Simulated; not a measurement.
# Which transitions make the dielectric constant of HfO₂?

HfO₂, orthorhombic, space group Pca2₁ (No. 29), a = 5.219 Å, b = 5.005 Å and c = 5.033 Å. The run used LDA, from independent transitions between the bands, on a mesh of 4 × 4 × 4 k-points, with Gaussian lines of 0.17 eV full width. The field points along the crystal's 5.22 Å period.

By the Kramers–Kronig relation, ε₂ at all energies fixes ε₁ at zero, which with the ions held still is ε∞.

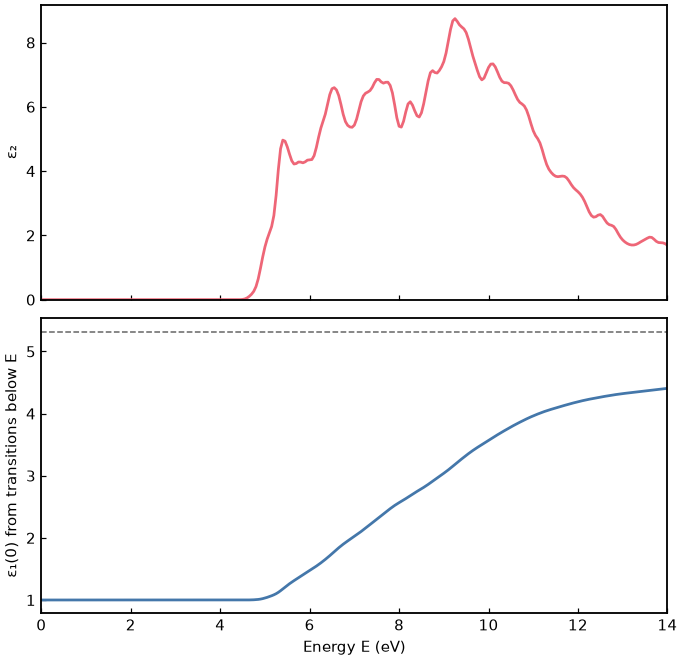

The lower curve adds up the transitions by ε₁(0) = 1 + (2/π) ∫ ε₂(E)/E dE, from zero to the energy on the axis. The dashed line marks where the run's own curve of ε₁ starts, 5.32. Half of what exceeds 1 is reached at 9.2 eV; transitions above 12 eV add 1.13. The integral ends at 4.41; the missing 0.91 belongs to transitions beyond the plot. Weighted with E instead of 1/E, the same integral counts electrons: up to 14 eV it comes to 6.2 electrons for each HfO₂.

Local fields, left out here, as a rule lower ε∞. Excitons are missing, so measured absorption is stronger near its onset. LDA as a rule gives too small a gap, and with it too large a dielectric constant. Spin–orbit coupling, sizeable for Hf, isn't included.

Unless a measurement is named, the values are calculated.

Measured cost: 96 s on 4 threads of Intel Xeon Platinum 8375C at 2.90GHz (Ice Lake), shared host (SCF and optical response, LDA, HfO2, 12 atoms, k-mesh 5×5×5, cutoff 420 eV, dense mesh 4×4×4).
